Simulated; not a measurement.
# Run report: Cu$_{2}$Se, single-point calculation

- system: Cu$_{2}$Se (3 atoms in the cell)
- method: DFT, PBE, plane waves, PAW, no spin polarisation

The structure derives from an entry of the Crystallography Open Database. The geometry comes from this level: r2SCAN. It belongs to a series of runs on one base structure; here: kpoints.mp_grid.grid = [4, 4, 4].

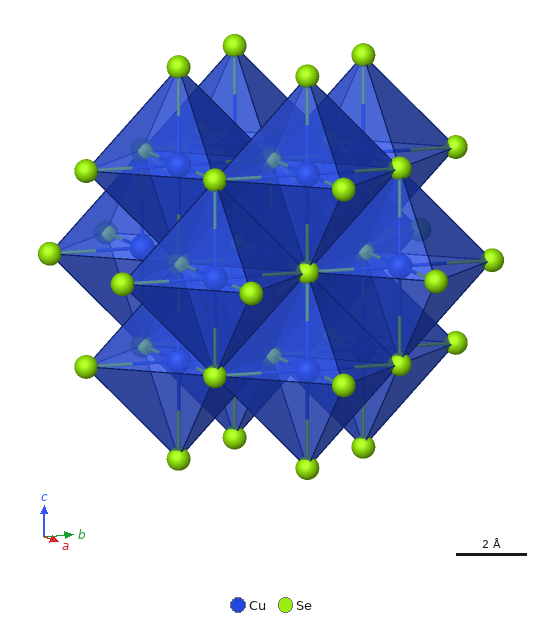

Fig. 1: The structure as given in the input (polyhedral view of the cell 4 times as large as that of the calculation, set on its symmetry axes, seen slightly off an axis; polyhedra are completed across the faces of the cell). An atom can appear more than once, as a periodic image.

## Input
```yaml
crystal:
  lattice:
    - [0.0, 2.8696595416, 2.8696595416]
    - [2.8696595416, 0.0, 2.8696595416]
    - [2.8696595416, 2.8696595416, 0.0]
  atoms:
    - { symbol: Cu, position: [0.25, 0.25, 0.25] }
    - { symbol: Cu, position: [0.5, 0.5, 0.5] }
    - { symbol: Se, position: [0.0, 0.0, 0.0] }
kpoints:
  mp_grid: { grid: [4, 4, 4] }
hamiltonian:
  xc: pbe
scf:
  occupations: { method: fermi_dirac, width: 0.02 }
  n_extra_bands: 4
output:
  forces: true
  stress: true
  eigenvalues: true
```

Machine: 4 threads of Arm Neoverse N1, 112 GiB of memory available, shared host.

Launch command:
```bash
dft run input.yaml --threads 4 --pin off --max-ram 3686MiB --backend cpu --events-out ev --progress --plain --runs-dir out
```

## Log
```
scf.n_extra_bands = 4 over 27 filled bands (N_el = 54.0): the run solves 31 bands
Engine: dft, aarch64-unknown-linux-gnu
Pseudopotentials: kind: paw
Pseudopotential: Cu, paw, valence charge 19, recommended cutoff 420 eV (normal), Cu.paw
Pseudopotential: Se, paw, valence charge 16, recommended cutoff 420 eV (normal), Se.paw
Functional definition: PBE
  parameter kappa = 0.804
  parameter beta = 0.06672455060314922
  exchange = pbe_x(kappa = kappa, mu = beta*pi^2/3)
  correlation = pbe_c(beta = beta)
Crystal: 3 atoms, lattice volume = 47.263 Å³
Basis set: ecut = 420 eV, 941 PW (Γ), exchange–correlation on 60×60×60 points (8 copies of the dense FFT grid, shifted against one another)
Bands: 31, of which v1, the nominal top of the filled ones, is band 27 counted from 1 (26 counted from 0)
Symmetry: 24 space group operations
Space group: F-43m (ITA 216), of the structure as read, at distance tolerance 3.6e-5 Å
k-points: 8 of 64 (time reversal used)
Non-local potential: Cu, projectors of the file, l = 0: 3, l = 1: 2, l = 2: 3, l = 3: 1
Non-local potential: Se, projectors of the file, l = 0: 2, l = 1: 2, l = 2: 3, l = 3: 1
PAW form: soft (Blöchl's): semilocal exchange-correlation on the pseudo side does not see the compensation charge
PAW one-centre angular grid: Cu, 590 points (default); XC on 64 Gauss nodes
PAW one-centre angular grid: Se, 590 points (default); XC on 64 Gauss nodes
Initial density: superposition of atomic densities (neutral atoms: chi_scale 0, normalization atom), corrected by the library's trained network
Initial wavefunctions: pseudopotential atomic-orbital guess
Functional: x = pbe(κ = 0.804, μ = 0.2195149727645171), c = pbe(β = 0.06672455060314922)
SCF iter   1: F=—  HF=-18719.163259 eV  |F-HF|=—  |Δ(HF+E_count)|=         —  Δρ=6.82e-3  dr2=1.64e-2  ethr=1.77e-3  ⟨swp⟩=5.1  Hψ=879  notcnv=0
preconditioner: auto → LDOS  [insulator: Δε(μ)=0.105 eV  Ē_g=7.950 eV  σ=0.020 eV  W_gap=0.85  n_scr=14 (ndim 8)  ℏωp=28.6 eV  f_vac=0.064  D(μ)=1.86/eV (n_scr^D=14)  ε∞_Penn≈13.9  β→1.0]
SCF iter   2: F=—  HF=-18719.164675 eV  |F-HF|=—  |Δ(HF+E_count)|=   1.42e-3  Δρ=7.57e-3  dr2=1.38e-2  ethr=3.04e-5  ⟨swp⟩=2.0  Hψ=524  notcnv=0
SCF iter   3: F=—  HF=-18719.162398 eV  |F-HF|=—  |Δ(HF+E_count)|=   2.28e-3  Δρ=4.93e-3  dr2=7.17e-3  ethr=2.55e-5  ⟨swp⟩=2.0  Hψ=488  notcnv=0
SCF iter   4: F=—  HF=-18719.161125 eV  |F-HF|=—  |Δ(HF+E_count)|=   1.27e-3  Δρ=2.39e-3  dr2=1.77e-3  ethr=1.33e-5  ⟨swp⟩=2.0  Hψ=315  notcnv=0
SCF iter   5: F=—  HF=-18719.160768 eV  |F-HF|=—  |Δ(HF+E_count)|=   3.57e-4  Δρ=5.51e-4  dr2=1.14e-4  ethr=3.27e-6  ⟨swp⟩=2.0  Hψ=315  notcnv=0
SCF iter   6: F=—  HF=-18719.160750 eV  |F-HF|=—  |Δ(HF+E_count)|=   1.76e-5  Δρ=1.71e-4  dr2=1.11e-5  ethr=2.10e-7  ⟨swp⟩=2.0  Hψ=306  notcnv=0
SCF iter   7: F=—  HF=-18719.160760 eV  |F-HF|=—  |Δ(HF+E_count)|=   9.53e-6  Δρ=6.53e-5  dr2=1.79e-6  ethr=2.05e-8  ⟨swp⟩=2.1  Hψ=399  notcnv=0
SCF iter   8: F=—  HF=-18719.160759 eV  |F-HF|=—  |Δ(HF+E_count)|=   2.61e-7  Δρ=3.47e-5  dr2=4.76e-7  ethr=3.32e-9  ⟨swp⟩=1.2  Hψ=260  notcnv=0
SCF iter   9: F=-18719.160759 eV  HF=-18719.160759 eV  |F-HF|=6.55e-8  |Δ(HF+E_count)|=   7.44e-8  Δρ=1.30e-5  dr2=5.90e-8  ethr=1.85e-10  ⟨swp⟩=3.1  Hψ=940  notcnv=0
SCF 1 converged in 9 iterations: F = -18719.160759 eV  dr2 = 5.90e-8
  greatest PAW one-centre occupation: 1.000 electrons in one spin orbital (limit 2), on the Cu atom at site 1 (counted from 0), in its partial waves of l = 0
SCF converged after 9 iterations
Free energy (F): -18719.160759 eV
Harris-Foulkes:  -18719.160759 eV  (|F-HF|=6.55e-8)
Internal energy: -18719.156658 eV  (E = F + TS)
E sigma→0 (E₀):  -18719.158709 eV
Entropy (-TS):   -0.004101 eV (-1.367 meV/atom)
Fermi energy:    13.054491 eV
--- Per-component energies (eV) ---
  E_band       = -1162.463965
  E_kinetic    = 720.186822
  E_local      = -11582.267741  (includes V_loc(G=0)·N_el)
  E_nonlocal   = 202.630393
  E_hartree    = 5268.970591
  E_xc         = -281.465630
  E_vxc        = -326.949575  (∫ρ·V_xc dr)
  E_paw        = -5253.008224  (= ΣΔE_a)
  E_vpaw       = -714.029560  (= ΣTr[D̂ρ^β])
  E_aug_tail   = -0.000052  (compensation charges beyond the density's cutoff)
  E_ewald      = -7794.202816
  E_smearing   = -0.004101  (= −TS)
  E_closure    = 0.000000  (closes the sum)
  Σ components = -18719.160759   (vs F -18719.160759, Δ=0.00e0)
--- Forces (eV/Å), atoms counted from 1 ---
  atom   1  Cu     0.00000000    -0.00000000    -0.00000000
  atom   2  Cu    -0.00000000     0.00000000     0.00000000
  atom   3  Se     0.00000000     0.00000000     0.00000000
  max |Σ_I F_I| component: 1.08e-16 eV/Å
--- Stress (GPa, compression-positive) ---
        3.785455       0.000000       0.000000
        0.000000       3.785455       0.000000
       -0.000000       0.000000       3.785455
  P = ⅓ Tr σ = 3.7855 GPa (37.855 kbar)
--- Band table (eV; the first three rows and the last of 8) ---
  k-point 0: bands = ["-99.5856", "-98.6763", "-56.9734", "-56.9734", "-56.9734", "-56.0872", "-56.0872", "-56.0872", "-35.1312", "-35.1312", "-35.1312", "-35.1279", "-35.1279", "-1.4516", "8.6464", "8.6464", "8.6464", "9.7287", "9.7287", "10.6459", "10.6459", "10.6459", "11.4208", "11.4208", "11.6217", "12.9895", "12.9895", "12.9895", "18.5565", "18.5565", "18.5565"]
  k-point 1: bands = ["-99.5856", "-98.6762", "-56.9735", "-56.9735", "-56.9734", "-56.0873", "-56.0871", "-56.0871", "-35.1313", "-35.1312", "-35.1312", "-35.1279", "-35.1279", "-1.0477", "7.2507", "8.5431", "8.5431", "9.8739", "9.8739", "10.0383", "10.5743", "10.5743", "11.4007", "11.4007", "11.6370", "12.9971", "12.9971", "14.0452", "17.5740", "17.9606", "17.9606"]
  k-point 2: bands = ["-99.5855", "-98.6762", "-56.9736", "-56.9736", "-56.9734", "-56.0875", "-56.0870", "-56.0870", "-35.1313", "-35.1311", "-35.1311", "-35.1279", "-35.1279", "-0.5515", "5.9964", "8.4565", "8.4565", "9.8088", "9.8924", "9.8924", "10.6922", "10.6922", "11.3506", "11.3506", "11.4485", "12.9959", "12.9959", "14.0438", "17.0597", "17.0597", "18.0653"]
  k-point 7: bands = ["-99.5855", "-98.6763", "-56.9740", "-56.9739", "-56.9730", "-56.0878", "-56.0869", "-56.0868", "-35.1312", "-35.1312", "-35.1310", "-35.1280", "-35.1278", "-0.3036", "7.1141", "7.7377", "8.1568", "9.4298", "9.9387", "9.9554", "10.0923", "10.5520", "11.1797", "11.3223", "11.3561", "11.4845", "11.5351", "15.9308", "17.1633", "18.1735", "19.7150"]
```

## Results in brief

```csv
quantity,value
outcome,converged
space group (tolerance 0.01 Å),F-43m (216)
electrons treated,54
free energy,−18719.1608 eV
Fermi energy,13.054 eV
band gap,none (metallic)
pressure,3.79 GPa
largest force (length of the vector),under 0.001 eV/Å
wall time,0.98 s (CPU time 2.7 s)
peak memory,0.33 GiB
```

## Remarks

Settings chosen away from the usual ones: kpoints.mp_grid.grid = [4, 4, 4].
